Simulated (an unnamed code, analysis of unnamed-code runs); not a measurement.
# The self-interstitial Na_i (8-fold void) in Na2MoO4 (Fd-3m) at charge −1

How does the lattice of Na2MoO4 (Fd-3m) respond to Na_i (8-fold void) at charge −1, and which states lie at the filling edge? The model is a cell of 56 host atoms with 1 Na put in.

Method: plane-wave PAW DFT, PBEsol; relaxation and single points of a defect supercell at fixed charge in a uniform background, in the unnamed code.

## Step 1: Starting point

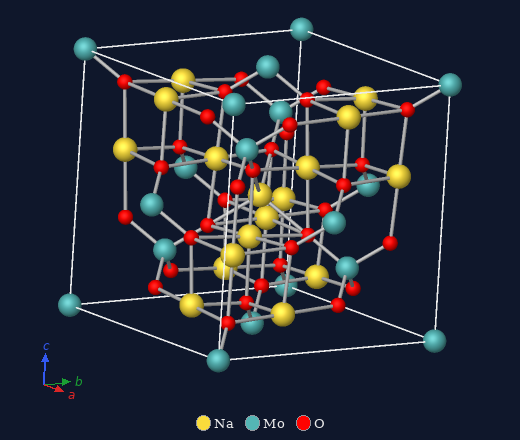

The cell as given, slightly off an axis (sodium yellow, molybdenum teal, oxygen red). Bonds to atoms that aren't drawn are left out. Some periodic images of atoms are drawn too.

The cell holds 57 atoms: 17 Na, 8 Mo and 32 O. Its edges and angles: a = 9.086 Å, b = 9.086 Å, c = 9.086 Å, α = 90.0°, β = 90.0°, γ = 90.0°. It derives from Na2MoO4 (space group Fd-3m). Nearest the centre at fractional (0.000, 1.000, 0.000): Na57 at 0.00 Å, Na15 at 1.97 Å, Na12 at 1.97 Å, Na6 at 1.97 Å, Na1 at 1.97 Å, O28 at 2.16 Å, O41 at 2.16 Å, O55 at 2.16 Å. The cell carries charge −1.

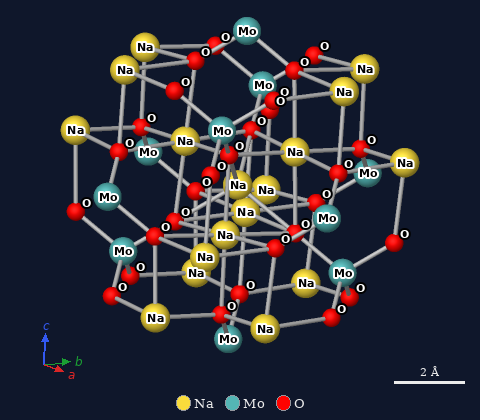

The atoms within 5 Å of the centre.

Screening for the image-charge correction: ε∞ = 2.94, ε0 = 6.43, from a response run on this crystal (DFPT, PBEsol) at that run's own cell.

The cell's shortest repeat is 9.1 Å.

## Step 2: Geometry, PBEsol

Random displacements of about 0.05 Å break the site symmetry at the start, so that the relaxation can reach a distorted minimum if there is one. Forces are taken at the zone centre alone. The cell holds 1 electron more than the neutral one, with a uniform background that keeps it neutral on the whole.

qm1.relax_smeared/input.yaml

```yaml
crystal:
  lattice:
    - [9.08595436, 0.0, 0.0]
    - [0.0, 9.08595436, 0.0]
    - [0.0, 0.0, 9.08595436]
  atoms:
    - { symbol: Na, position: [0.125, 0.125, 0.125] }
    - { symbol: Na, position: [0.125, 0.625, 0.625] }
    - { symbol: Na, position: [0.625, 0.125, 0.625] }
    - { symbol: Na, position: [0.625, 0.625, 0.125] }
    - { symbol: Na, position: [0.125, 0.375, 0.375] }
    - { symbol: Na, position: [0.125, 0.875, 0.875] }
    - { symbol: Na, position: [0.625, 0.375, 0.875] }
    - { symbol: Na, position: [0.625, 0.875, 0.375] }
    - { symbol: Na, position: [0.375, 0.375, 0.125] }
    - { symbol: Na, position: [0.375, 0.875, 0.625] }
    - { symbol: Na, position: [0.875, 0.375, 0.625] }
    - { symbol: Na, position: [0.875, 0.875, 0.125] }
    - { symbol: Na, position: [0.375, 0.125, 0.375] }
    - { symbol: Na, position: [0.375, 0.625, 0.875] }
    - { symbol: Na, position: [0.875, 0.125, 0.875] }
    - { symbol: Na, position: [0.875, 0.625, 0.375] }
    - { symbol: Mo, position: [0.0, 0.0, 0.5] }
    - { symbol: Mo, position: [0.0, 0.5, 0.0] }
    - { symbol: Mo, position: [0.5, 0.0, 0.0] }
    - { symbol: Mo, position: [0.5, 0.5, 0.5] }
    - { symbol: Mo, position: [0.25, 0.25, 0.75] }
    - { symbol: Mo, position: [0.25, 0.75, 0.25] }
    - { symbol: Mo, position: [0.75, 0.25, 0.25] }
    - { symbol: Mo, position: [0.75, 0.75, 0.75] }
    - { symbol: O, position: [0.36275191, 0.36275191, 0.86275191] }
    - { symbol: O, position: [0.36275191, 0.86275191, 0.36275191] }
    - { symbol: O, position: [0.86275191, 0.36275191, 0.36275191] }
    - { symbol: O, position: [0.86275191, 0.86275191, 0.86275191] }
    - { symbol: O, position: [0.38724809, 0.11275191, 0.11275191] }
    - { symbol: O, position: [0.38724809, 0.61275191, 0.61275191] }
    - { symbol: O, position: [0.88724809, 0.11275191, 0.61275191] }
    - { symbol: O, position: [0.88724809, 0.61275191, 0.11275191] }
    - { symbol: O, position: [0.11275191, 0.11275191, 0.38724809] }
    - { symbol: O, position: [0.11275191, 0.61275191, 0.88724809] }
    - { symbol: O, position: [0.61275191, 0.11275191, 0.88724809] }
    - { symbol: O, position: [0.61275191, 0.61275191, 0.38724809] }
    - { symbol: O, position: [0.11275191, 0.38724809, 0.11275191] }
    - { symbol: O, position: [0.11275191, 0.88724809, 0.61275191] }
    - { symbol: O, position: [0.61275191, 0.38724809, 0.61275191] }
    - { symbol: O, position: [0.61275191, 0.88724809, 0.11275191] }
    - { symbol: O, position: [0.13724809, 0.13724809, 0.86275191] }
    - { symbol: O, position: [0.13724809, 0.63724809, 0.36275191] }
    - { symbol: O, position: [0.63724809, 0.13724809, 0.36275191] }
    - { symbol: O, position: [0.63724809, 0.63724809, 0.86275191] }
    - { symbol: O, position: [0.13724809, 0.36275191, 0.63724809] }
    - { symbol: O, position: [0.13724809, 0.86275191, 0.13724809] }
    - { symbol: O, position: [0.63724809, 0.36275191, 0.13724809] }
    - { symbol: O, position: [0.63724809, 0.86275191, 0.63724809] }
    - { symbol: O, position: [0.38724809, 0.38724809, 0.38724809] }
    - { symbol: O, position: [0.38724809, 0.88724809, 0.88724809] }
    - { symbol: O, position: [0.88724809, 0.38724809, 0.88724809] }
    - { symbol: O, position: [0.88724809, 0.88724809, 0.38724809] }
    - { symbol: O, position: [0.36275191, 0.13724809, 0.63724809] }
    - { symbol: O, position: [0.36275191, 0.63724809, 0.13724809] }
    - { symbol: O, position: [0.86275191, 0.13724809, 0.13724809] }
    - { symbol: O, position: [0.86275191, 0.63724809, 0.63724809] }
  supercell: [1, 1, 1]
  defects: [{ interstitial: { symbol: Na, position: [0.0, 1.0, 0.0] } }]
total_charge: -1
basis:
  ecutwfc: 420
  xc_grid: 2
hamiltonian:
  xc: pbesol
  pseudopotentials: { kind: paw, paw: { folder: soft_1 }, xc_functional: pbe }
kpoints:
  mp_grid: { grid: [1, 1, 1] }
scf:
  occupations: { method: fermi_dirac, width: 0.01 }
  max_iter: 100
output:
  forces: true
  charged_corrections: { epsilon: 2.94, static_epsilon: 6.43 }
relax:
  f_tol: 0.01
  max_steps: 80
  random_displacement: { amplitude: 0.05, seed: 6311 }
checkpoint:
  write: "../qm1.relax_smeared.run"
  compress: false
  write_wavefunctions: true
  write_every: 100000
```

On the command line:

```bash
$ dft run input.yaml --threads 4 --pin off --max-ram 7536MiB --backend cpu --events-out ev --progress --plain --runs-dir out
```

Numbers of over 12 decimals in the logs are rounded to 6 here.

The program printed:

```text
[... repeated set-up lines and file paths are left out, and long positions are rounded to six places ...]
Engine: dft, aarch64-unknown-linux-gnu
Pseudopotentials: kind: paw
Pseudopotential: Na, paw, valence charge 9, recommended cutoff 420 eV (normal), soft_1/Na.paw
Pseudopotential: Mo, paw, valence charge 14, recommended cutoff 420 eV (normal), soft_1/Mo.paw
Pseudopotential: O, paw, valence charge 6, recommended cutoff 420 eV (normal), soft_1/O.paw
Functional definition: PBEsol
  exchange = pbesol_x
  correlation = pbesol_c
Crystal: 57 atoms, lattice volume = 750.087 Å³
Basis set: ecut = 420 eV, 14771 PW (Γ), exchange–correlation on 128×128×128 points (8 copies of the dense FFT grid, shifted against one another)
Bands: 286, of which v1, the nominal top of the filled ones, is band 229 counted from 1 (228 counted from 0)
Symmetry: 1 space group operations
k-points: 1
Non-local potential: Na, projectors of the file, l = 0: 3, l = 1: 2, l = 2: 1
Non-local potential: Mo, projectors of the file, l = 0: 3, l = 1: 2, l = 2: 2, l = 3: 1
Non-local potential: O, projectors of the file, l = 0: 2, l = 1: 2, l = 2: 1
PAW form: soft (Blöchl's): semilocal exchange-correlation on the pseudo side does not see the compensation charge
PAW frozen core: Na, regenerated for the run's functional, and the local potential with it (the file was generated under x = pbe(κ = 0.804, μ = 0.219515), c = pbe(β = 0.066725))
PAW frozen core: Mo, regenerated for the run's functional, and the local potential with it (the file was generated under x = pbe(κ = 0.804, μ = 0.219515), c = pbe(β = 0.066725))
PAW frozen core: O, regenerated for the run's functional, and the local potential with it (the file was generated under x = pbe(κ = 0.804, μ = 0.219515), c = pbe(β = 0.066725))
PAW one-centre angular grid: Na, 110 points (default); XC on 64 Gauss nodes
PAW one-centre angular grid: Mo, 590 points (default); XC on 64 Gauss nodes
PAW one-centre angular grid: O, 110 points (default); XC on 64 Gauss nodes
Initial density: superposition of atomic densities (chi_scale 0.1, normalization cell, long waves kept (reshape's long-wave potential 0.39 eV rms))
Initial wavefunctions: pseudopotential atomic-orbital guess
Functional: x = pbesol(κ = 0.804, μ = 0.123457), c = pbesol(β = 0.046)
SCF iter   1: F=—  HF=-82290.741122 eV  |F-HF|=—  |Δ(HF+E_count)|=         —  Δρ=1.19e-1  dr2=2.20e2  ethr=3.10e-3  ⟨swp⟩=6.0  Hψ=1060  notcnv=0
preconditioner: auto → Resta (q_TF=auto, 2.513 Å⁻¹)  ε∞=3.9  [insulator: Δε(μ)=1.371 eV  Ē_g=12.768 eV  σ=0.010 eV  W_gap=1.00  n_scr=202 (ndim 8)  ℏωp=21.8 eV  f_vac=0.000  D(μ)=0.00/eV (n_scr^D=0)  ε∞_Penn≈3.9]
SCF iter   2: F=—  HF=-82247.154672 eV  |F-HF|=—  |Δ(HF+E_count)|=    4.36e1  Δρ=5.32e-2  dr2=5.15e1  ethr=3.10e-3  ⟨swp⟩=3.0  Hψ=560  notcnv=0  defer=52
SCF iter   3: F=—  HF=-82237.571241 eV  |F-HF|=—  |Δ(HF+E_count)|=    9.58e0  Δρ=2.61e-2  dr2=1.13e1  ethr=3.10e-3  ⟨swp⟩=5.0  Hψ=550  notcnv=0  defer=50
SCF iter   4: F=—  HF=-82236.843936 eV  |F-HF|=—  |Δ(HF+E_count)|=   7.27e-1  Δρ=2.12e-2  dr2=8.90e0  ethr=2.46e-3  ⟨swp⟩=4.0  Hψ=368  notcnv=0  defer=41
SCF iter   5: F=—  HF=-82236.664516 eV  |F-HF|=—  |Δ(HF+E_count)|=   1.79e-1  Δρ=2.27e-2  dr2=8.56e0  ethr=1.94e-3  ⟨swp⟩=2.0  Hψ=260  notcnv=0  defer=41
SCF iter   6: F=—  HF=-82236.509931 eV  |F-HF|=—  |Δ(HF+E_count)|=   1.55e-1  Δρ=1.55e-2  dr2=3.64e0  ethr=1.87e-3  ⟨swp⟩=2.0  Hψ=343  notcnv=0  defer=41
SCF iter   7: F=—  HF=-82236.397237 eV  |F-HF|=—  |Δ(HF+E_count)|=   1.13e-1  Δρ=1.20e-2  dr2=2.03e0  ethr=7.94e-4  ⟨swp⟩=2.0  Hψ=247  notcnv=0  defer=41
SCF iter   8: F=—  HF=-82236.333562 eV  |F-HF|=—  |Δ(HF+E_count)|=   6.37e-2  Δρ=6.57e-3  dr2=6.52e-1  ethr=4.44e-4  ⟨swp⟩=1.0  Hψ=245  notcnv=0  defer=41
SCF iter   9: F=—  HF=-82236.334492 eV  |F-HF|=—  |Δ(HF+E_count)|=   9.29e-4  Δρ=6.41e-3  dr2=6.26e-1  ethr=1.42e-4  ⟨swp⟩=2.0  Hψ=250  notcnv=0  defer=41
SCF iter  10: F=—  HF=-82236.324629 eV  |F-HF|=—  |Δ(HF+E_count)|=   9.86e-3  Δρ=5.16e-3  dr2=4.22e-1  ethr=1.37e-4  ⟨swp⟩=1.0  Hψ=245  notcnv=0  defer=41
SCF iter  11: F=—  HF=-82236.326623 eV  |F-HF|=—  |Δ(HF+E_count)|=   1.99e-3  Δρ=4.59e-3  dr2=3.33e-1  ethr=9.22e-5  ⟨swp⟩=1.0  Hψ=245  notcnv=0  defer=41
SCF iter  12: F=—  HF=-82236.320596 eV  |F-HF|=—  |Δ(HF+E_count)|=   6.03e-3  Δρ=2.78e-3  dr2=1.27e-1  ethr=7.27e-5  ⟨swp⟩=1.0  Hψ=245  notcnv=0  defer=41
SCF iter  13: F=—  HF=-82236.318333 eV  |F-HF|=—  |Δ(HF+E_count)|=   2.26e-3  Δρ=1.05e-3  dr2=1.63e-2  ethr=2.78e-5  ⟨swp⟩=1.0  Hψ=245  notcnv=0  defer=41
SCF iter  14: F=—  HF=-82236.318012 eV  |F-HF|=—  |Δ(HF+E_count)|=   3.21e-4  Δρ=3.61e-4  dr2=2.42e-3  ethr=3.57e-6  ⟨swp⟩=1.0  Hψ=245  notcnv=0  defer=41
SCF iter  15: F=—  HF=-82236.325669 eV  |F-HF|=—  |Δ(HF+E_count)|=   7.66e-3  Δρ=1.49e-4  dr2=1.31e-4  ethr=5.29e-7  ⟨swp⟩=1.0  Hψ=286  notcnv=0  defer=41
SCF iter  16: F=—  HF=-82236.325669 eV  |F-HF|=—  |Δ(HF+E_count)|=   6.80e-8  Δρ=1.10e-4  dr2=1.86e-4  ethr=2.85e-8  ⟨swp⟩=2.0  Hψ=246  notcnv=0  defer=41
SCF iter  17: F=—  HF=-82236.325669 eV  |F-HF|=—  |Δ(HF+E_count)|=   3.53e-7  Δρ=3.05e-5  dr2=7.09e-6  ethr=2.85e-8  ⟨swp⟩=1.0  Hψ=245  notcnv=0  defer=41
SCF iter  18: F=—  HF=-82236.325669 eV  |F-HF|=—  |Δ(HF+E_count)|=   2.83e-7  Δρ=2.52e-5  dr2=8.09e-6  ethr=5.46e-10  ⟨swp⟩=3.0  Hψ=748  notcnv=0
SCF iter  19: F=—  HF=-82236.325669 eV  |F-HF|=—  |Δ(HF+E_count)|=   1.54e-7  Δρ=2.33e-5  dr2=5.52e-6  ethr=1.55e-9  ⟨swp⟩=1.0  Hψ=245  notcnv=0  defer=41
SCF iter  20: F=-82236.325668 eV  HF=-82236.325669 eV  |F-HF|=1.07e-6  |Δ(HF+E_count)|=   1.27e-7  Δρ=8.35e-6  dr2=1.20e-6  ethr=5.46e-10  ⟨swp⟩=2.0  Hψ=704  notcnv=0
SCF 1 converged in 20 iterations: F = -82236.325668 eV  dr2 = 1.20e-6
  greatest PAW one-centre occupation: 1.001 electrons in one spin orbital (limit 2), on the Na atom at site 0 (counted from 0), in its partial waves of l = 1
relax step   1: F+E_penalty+E_count = -82236.32566785 eV  Δ(F+E_penalty+E_count) = +0.000e0 eV  max|allowed force component| = 4.111e0 eV/Å  Δτ_max = 0.0000 Å  (20 SCF iters, dr2 threshold 2.50e-6 eV, accepted)
[... the SCF cycles and remarks between the steps are left out from here to the last step ...]
relax step   2: F+E_penalty+E_count = -82238.55872504 eV  Δ(F+E_penalty+E_count) = -2.233e0 eV  max|allowed force component| = 1.343e0 eV/Å  Δτ_max = 0.1211 Å  (16 SCF iters, dr2 threshold 1.00e-4 eV, accepted)
relax step   3: F+E_penalty+E_count = -82239.60675578 eV  Δ(F+E_penalty+E_count) = -1.048e0 eV  max|allowed force component| = 4.082e-1 eV/Å  Δτ_max = 0.2000 Å  (14 SCF iters, dr2 threshold 1.00e-4 eV, accepted)
relax step   4: F+E_penalty+E_count = -82239.76120275 eV  Δ(F+E_penalty+E_count) = -1.544e-1 eV  max|allowed force component| = 3.177e-2 eV/Å  Δτ_max = 0.1189 Å  (16 SCF iters, dr2 threshold 1.54e-5 eV, accepted)
relax step   5: F+E_penalty+E_count = -82239.76185674 eV  Δ(F+E_penalty+E_count) = -6.540e-4 eV  max|allowed force component| = 1.496e-2 eV/Å  Δτ_max = 0.0134 Å  (16 SCF iters, accepted)
SCF iter   1: F=—  HF=-82239.755426 eV  |F-HF|=—  |Δ(HF+E_count)|=         —  Δρ=5.58e-4  dr2=4.03e-3  ethr=1.62e-5  ⟨swp⟩=4.0  Hψ=522  notcnv=0  defer=41
SCF iter   2: F=—  HF=-82239.755304 eV  |F-HF|=—  |Δ(HF+E_count)|=   1.22e-4  Δρ=3.90e-4  dr2=1.01e-3  ethr=8.80e-7  ⟨swp⟩=2.0  Hψ=334  notcnv=0  defer=41
SCF iter   3: F=—  HF=-82239.755307 eV  |F-HF|=—  |Δ(HF+E_count)|=   2.87e-6  Δρ=4.70e-4  dr2=2.97e-3  ethr=2.21e-7  ⟨swp⟩=2.0  Hψ=386  notcnv=0  defer=41  recentre
SCF iter   4: F=—  HF=-82239.755211 eV  |F-HF|=—  |Δ(HF+E_count)|=   9.61e-5  Δρ=1.29e-4  dr2=3.36e-4  ethr=2.21e-7  ⟨swp⟩=1.0  Hψ=245  notcnv=0  defer=41
SCF iter   5: F=—  HF=-82239.755212 eV  |F-HF|=—  |Δ(HF+E_count)|=   1.19e-6  Δρ=1.81e-4  dr2=2.11e-4  ethr=7.34e-8  ⟨swp⟩=1.0  Hψ=245  notcnv=0  defer=41
SCF iter   6: F=—  HF=-82239.755203 eV  |F-HF|=—  |Δ(HF+E_count)|=   9.26e-6  Δρ=4.23e-5  dr2=2.87e-5  ethr=4.62e-8  ⟨swp⟩=1.0  Hψ=245  notcnv=0  defer=41
SCF iter   7: F=—  HF=-82239.762065 eV  |F-HF|=—  |Δ(HF+E_count)|=   6.86e-3  Δρ=3.25e-5  dr2=1.14e-5  ethr=6.27e-9  ⟨swp⟩=2.0  Hψ=472  notcnv=0  defer=41
SCF iter   8: F=—  HF=-82239.762066 eV  |F-HF|=—  |Δ(HF+E_count)|=   6.05e-7  Δρ=1.98e-5  dr2=4.32e-6  ethr=2.48e-9  ⟨swp⟩=1.0  Hψ=245  notcnv=0  defer=41
SCF iter   9: F=—  HF=-82239.762066 eV  |F-HF|=—  |Δ(HF+E_count)|=   3.37e-7  Δρ=1.94e-5  dr2=2.50e-6  ethr=9.43e-10  ⟨swp⟩=1.0  Hψ=245  notcnv=0  defer=41
SCF iter  10: F=—  HF=-82239.762066 eV  |F-HF|=—  |Δ(HF+E_count)|=   1.27e-7  Δρ=1.18e-5  dr2=1.31e-6  ethr=5.45e-10  ⟨swp⟩=1.0  Hψ=245  notcnv=0  defer=41
SCF iter  11: F=—  HF=-82239.762066 eV  |F-HF|=—  |Δ(HF+E_count)|=   6.27e-8  Δρ=7.09e-6  dr2=6.20e-7  ethr=2.86e-10  ⟨swp⟩=1.0  Hψ=245  notcnv=0  defer=41
SCF iter  12: F=—  HF=-82239.762066 eV  |F-HF|=—  |Δ(HF+E_count)|=   3.12e-8  Δρ=3.85e-6  dr2=1.61e-7  ethr=1.35e-10  ⟨swp⟩=2.0  Hψ=246  notcnv=0  defer=41
SCF iter  13: F=-82239.762066 eV  HF=-82239.762066 eV  |F-HF|=7.59e-8  |Δ(HF+E_count)|=   8.93e-9  Δρ=2.66e-6  dr2=8.81e-8  ethr=2.18e-11  ⟨swp⟩=3.0  Hψ=720  notcnv=0
SCF 6 converged in 13 iterations: F = -82239.762066 eV  dr2 = 8.81e-8
relax step   6: F+E_penalty+E_count = -82239.76206615 eV  Δ(F+E_penalty+E_count) = -2.094e-4 eV  max|allowed force component| = 9.227e-4 eV/Å  Δτ_max = 0.0070 Å  (13 SCF iters, accepted)
NSCF: frozen V_eff on 1 k-points
the band table was solved once a step of the walk had ended and its energy, with any forces and stress, was formed, with the checks that follow a solve (1020 applications of the Hamiltonian). They found nothing against the state; [...]
SCF converged after 13 iterations
Free energy (F): -82239.762066 eV
Harris-Foulkes:  -82239.762066 eV  (|F-HF|=7.59e-8)
Internal energy: -82239.727010 eV  (E = F + TS)
E sigma→0 (E₀):  -82239.744538 eV
Entropy (-TS):   -0.035056 eV (-0.615 meV/atom)
Fermi energy:    8.836107 eV
--- Per-component energies (eV) ---
  E_band       = -5650.732241
  E_kinetic    = 10685.718100
  E_local      = -44920.834989  (includes V_loc(G=0)·N_el)
  E_nonlocal   = 7613.383002
  E_hartree    = 15368.477176
  E_xc         = -4284.213928
  E_vxc        = -5456.791013  (∫ρ·V_xc dr)
  E_paw        = -35059.664562  (= ΣΔE_a)
  E_vpaw       = -4309.194376  (= ΣTr[D̂ρ^β])
  E_aug_tail   = 0.026236  (compensation charges beyond the density's cutoff)
  E_ewald      = -31646.351452
  E_core_change = 3.733408  (= ΣΔE_core)
  E_smearing   = -0.035056  (= −TS)
  E_closure    = 0.000000  (closes the sum)
  E_deformation_potential = -14.198304  (in the stress; not in F)
  Σ components = -82239.762066   (vs F -82239.762066, Δ=0.00e0)
--- Forces (eV/Å), atoms counted from 1 ---
  atom   1  Na    -0.00056639    -0.00009577     0.00034507
  atom   2  Na     0.00000168    -0.00015355    -0.00019888
  [... 3 atoms left out ...]
  atom   6  Na     0.00037049     0.00005152    -0.00000063
  [... 5 atoms left out ...]
  atom  12  Na    -0.00004734     0.00039712    -0.00030725
  [... 2 atoms left out ...]
  atom  15  Na     0.00004761    -0.00001989     0.00037511
  [... 12 atoms left out ...]
  atom  28  O     -0.00067411    -0.00010353     0.00031218
  [... 4 atoms left out ...]
  atom  33  O     -0.00027495    -0.00025936     0.00055696
  [... 7 atoms left out ...]
  atom  41  O      0.00000917    -0.00010957    -0.00071435
  [... 4 atoms left out ...]
  atom  46  O     -0.00017193     0.00005710    -0.00000518
  [... 8 atoms left out ...]
  atom  55  O      0.00072476     0.00004852    -0.00033779
  [... 1 atom left out ...]
  atom  57  Na     0.00011511    -0.00002408    -0.00005877
  max |Σ_I F_I| component: 7.58e-5 eV/Å
--- Charged-cell corrections in eV (Makov–Payne, q = -1.000 e, ε = 6.430) ---
  F (periodic)     = -82239.762066  (uncorrected; the corrections below are reported, never added to it)
  E_corr1          = +0.349659  (monopole, q²α_M/2εL)
  F Makov-Payne    = -82239.412407  (F + E_corr1; no measured alignment; for a localised charge, not one spread in a band: unchecked)
  no potential alignment in this run, which stands beside a crystal: run the host's input off dft write-host-input, and read the two finished runs by dft place-levels (neither reads a slab, a wire or a sheet, whose cell leaves a vacuum)
--- Band table (eV) ---
  k-point 0: bands = ["-55.5962", "-55.5627", "-55.5626", "-55.5626", [... 278 left out ...] "14.2906", "14.3087", "14.3088", "14.4363"]
--- Relaxed structure (6 steps of the walk, 6 accepted, 0 SCFs on fresh bases) ---
  F+E_penalty+E_count = -82239.76206615 eV   max|allowed force component| = 9.227e-4 eV/Å
  atoms:
    - { symbol: Na, position: [0.148646, 0.148130, 0.148342] }
    - { symbol: Na, position: [0.125552, 0.620714, 0.620996] }
    [... 3 atoms left out ...]
    - { symbol: Na, position: [0.148413, 0.850930, 0.851199] }
    [... 5 atoms left out ...]
    - { symbol: Na, position: [0.851251, 0.850762, 0.148439] }
    [... 2 atoms left out ...]
    - { symbol: Na, position: [0.851262, 0.148121, 0.851037] }
    [... 12 atoms left out ...]
    - { symbol: O, position: [0.864786, 0.864413, 0.864651] }
    [... 4 atoms left out ...]
    - { symbol: O, position: [0.114846, 0.114526, 0.389263] }
    [... 7 atoms left out ...]
    - { symbol: O, position: [0.134943, 0.134657, 0.864767] }
    [... 4 atoms left out ...]
    - { symbol: O, position: [0.134945, 0.864415, 0.134916] }
    [... 8 atoms left out ...]
    - { symbol: O, position: [0.864598, 0.134682, 0.135006] }
    [... 1 atom left out ...]
    - { symbol: Na, position: [-0.000266, -0.000402, -8.644856442847391e-5] }
```

The job ended after 82 s (4 threads of Arm Neoverse N1, shared host; peak memory 0.98 GiB).

(Continued in part 2 of 2.)

[Logs are printed without paths, hosts, clocks, repeated set-up lines and the standing remarks that a program may print on its own settings, such as how far it seeks lower states.]

[Hosts, paths, dates, database ids (printed as entryN), source tags and the programs' standing remarks are cut or masked in the printed files.]

[A defect's name tells the site on which it was built; relaxed atoms can leave that site.]

[For some hosts the program warned that the k-mesh of the response run may be too coarse for force constants and the static dielectric constant; such warnings are not shown here.]
